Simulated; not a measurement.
# NiO2 (P-3m1): relaxing the cell for a phonon run, part 2 of 2

Aim: bring NiO2 (P-3m1) to small forces and stress, as phonons need.

DFT PBEsol, scalar-relativistic, plane waves, PAW.

So far. Step 2 (A coarse first look): The coarse mesh shows a gap of 1.01 eV and a pressure of -4.6 GPa.

**3. Bringing the structure to rest (continued)**

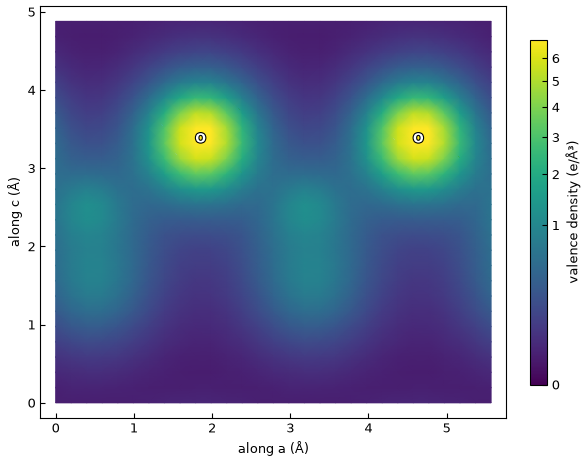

Valence density in the ac plane at fractional y = 0.333, with atoms of O within 0.2 Å of it. It is the smooth field of the valence electrons, not physical close to the nuclei. The colour scale is stretched toward low values.

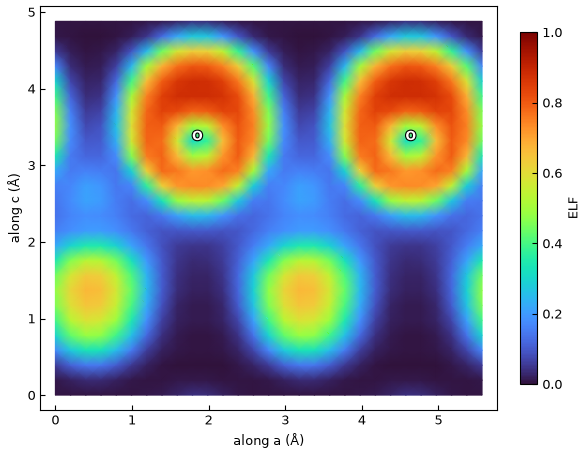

ELF in the ac plane at fractional y = 0.333, with atoms of O within 0.2 Å of it. It is the smooth field of the valence electrons, not physical close to the nuclei.

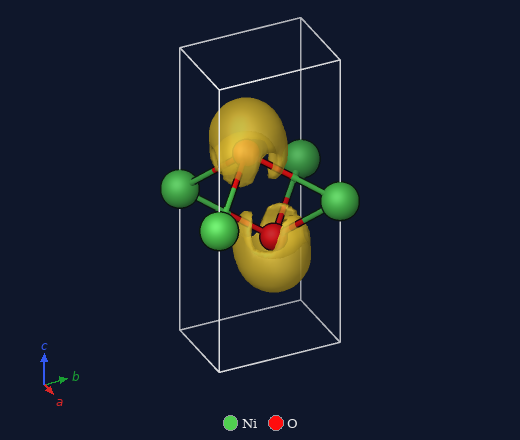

Surface of ELF = 0.8.

In this step the volume went from 10.44 to 10.92 Å³/atom.

**4. Tight relaxation**

Phonons need a cell at rest on their own settings, so the relaxation is repeated with tight tolerances on forces and stress, using the mesh and the filling of the phonon run that follows.

The input, input.yaml:

```yaml
crystal:
  lattice:
    - [2.7845257632, 0.0, 0.0]
    - [-1.3922628816, 2.4114700484, 0.0]
    - [0.0, 0.0, 4.8789135625]
  atoms:
    - { symbol: Ni, position: [0.0, 0.0, 0.5] }
    - { symbol: O, position: [0.6666666667, 0.3333333333, 0.6912080341] }
    - { symbol: O, position: [0.3333333333, 0.6666666667, 0.3087919659] }
kpoints:
  mp_grid: { grid: [12, 12, 6] }
hamiltonian:
  xc: pbesol
scf:
  occupations: { method: fixed }
output:
  forces: true
  stress: true
  eigenvalues: true
relax:
  adjacent_minimum: "off"
  f_tol: 0.001
  max_steps: 60
  cell: { stress_tol: 0.01 }
```

The run is started by

```bash
> dft run input.yaml --threads 4 --pin off --max-ram 7168MiB --backend cpu --events-out ev --progress --plain --runs-dir out
```

Numbers of over 12 decimals in the logs are rounded to 6 here.

Log:

```text
[...]
Crystal: 3 atoms, lattice volume = 32.761 Å³
Basis set: ecut = 420 eV, 653 PW (Γ), exchange–correlation on 40×40×72 points (8 copies of the dense FFT grid, shifted against one another)
Bands: 19, of which v1, the nominal top of the filled ones, is band 15 counted from 1 (14 counted from 0)
Symmetry: 12 space group operations
[...]
k-points: 100 of 864
[...]
k-point 99: bands = [... 11 lower, 3.4400, 4.6079, 5.6386, 5.6386, 8.0397, 8.0397, 20.0229, 21.3850]
--- Relaxed structure (11 steps of the walk, 11 accepted, 7 SCFs on fresh bases) ---
[...]
cell:  # Å, volume = 33.0309 Å³
    - [2.784293, 0.0, 0]
    - [-1.392147, 2.411269, 0]
    - [0, 0, 4.919941]
  atoms:
    - { symbol: Ni, position: [0, 0, 0.500000] }
    - { symbol: O, position: [0.666667, 0.333333, 0.689652] }
    - { symbol: O, position: [0.333333, 0.666667, 0.310348] }
[key lines of the parts left out:]
SCF converged after 7 iterations
Free energy (F): -6923.841306 eV
Fermi energy:    6.420586 eV
P = ⅓ Tr σ = 0.0038 GPa (0.038 kbar)
```

Wall time 77 s (4 threads of Arm Neoverse N1, shared host); peak memory 0.38 GiB.

The steps of the relaxation:

| step | energy less that of the first step (eV) | largest force component (eV/Å) | pressure (GPa) | volume (Å³) |
| --- | --- | --- | --- | --- |
| 1 | 0.0000 | 0.0010 | 0.01 | 32.76 |
| 2 | 0.0001 | 0.0006 | 0.01 | 32.78 |
| 3 | 0.0002 | 0.0001 | 0.00 | 32.80 |
| 4* | 0.0000 | 0.0001 | 0.01 | 32.80 |
| 5 | 0.0003 | 0.0008 | 0.00 | 32.85 |
| 6 | 0.0003 | 0.0004 | 0.00 | 32.86 |
| 7* | -0.0001 | 0.0005 | 0.01 | 32.86 |
| 8 | 0.0002 | 0.0005 | -0.01 | 32.92 |
| 9 | 0.0001 | 0.0001 | 0.00 | 32.91 |
| 10* | -0.0001 | 0.0001 | 0.01 | 32.91 |
| 11 | 0.0001 | 0.0004 | 0.00 | 32.94 |
| 12* | -0.0001 | 0.0004 | 0.01 | 32.94 |
| 13 | 0.0000 | 0.0003 | 0.01 | 32.97 |
| 14* | -0.0001 | 0.0003 | 0.01 | 32.97 |
| 15 | 0.0001 | 0.0001 | 0.00 | 33.00 |
| 16* | -0.0001 | 0.0001 | 0.01 | 33.00 |
| 17 | 0.0000 | 0.0000 | 0.00 | 33.03 |
| 18* | -0.0002 | 0.0000 | 0.00 | 33.03 |

Relaxation steps marked * repeat the geometry before them on a plane-wave basis chosen anew for their cell, so energy and pressure can jump there.

Forces are held to the 12 operations that the run works with; a distortion that breaks them can't arise in this run.

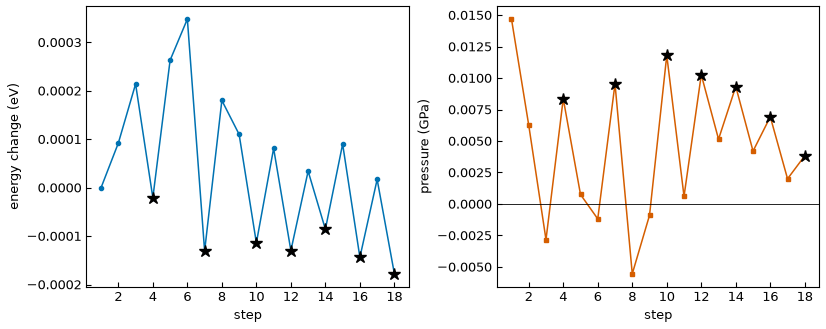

Energy and pressure along the relaxation. Stars mark steps on a basis chosen anew.

| conventional cell, symmetrised | before | after | change |
| --- | --- | --- | --- |
| a (Å) | 2.785 | 2.784 | -0.0 % |
| b (Å) | 2.785 | 2.784 | -0.0 % |
| c (Å) | 4.879 | 4.920 | +0.8 % |
| volume (Å³/atom) | 10.92 | 11.01 | +0.8 % |

Final coordinates:

```xyz
3
Lattice="2.7843 0.0000 0.0000 -1.3921 2.4113 0.0000 0.0000 0.0000 4.9199" Properties=species:S:1:pos:R:3 pbc="T T T"
Ni    0.0000    0.0000    2.4600
O     1.3921    0.8038    3.3930
O     0.0000    1.6075    1.5269
```

Numbers from this step:

| Property | Result |
| --- | --- |
| pressure | 0.003829 GPa |
| gap on the k-mesh | 1.052 eV |
| volume per atom | 11.01 Å³ |
| direct gap on mesh | 1.289 eV |

The largest force component left is 0.019 meV/Å and the pressure is 0.004 GPa, within the tolerances set. The cell now holds 11.01 Å³/atom.

**5. Outcome**

* space group after relaxation (within 0.01 Å): P-3m1
* lattice constant a: 2.784 Å
* lattice constant b: 2.784 Å
* lattice constant c: 4.920 Å
* volume per atom: 11.0 Å³
* gap on the k-mesh: 1.05 eV

What this shows: The largest force component left is 0.019 meV/Å and the pressure is 0.004 GPa, within the tolerances set. The cell now holds 11.01 Å³/atom. The relaxation keeps the symmetry of its start, so it says nothing on stability against lower symmetry.

[Logs are printed without paths, hosts, clocks, repeated set-up lines and the standing remarks that a program may print on its own settings, such as how far it seeks lower states.]

[Hosts, paths, dates, database ids (printed as entryN), source tags and the programs' standing remarks are cut or masked in the printed files.]
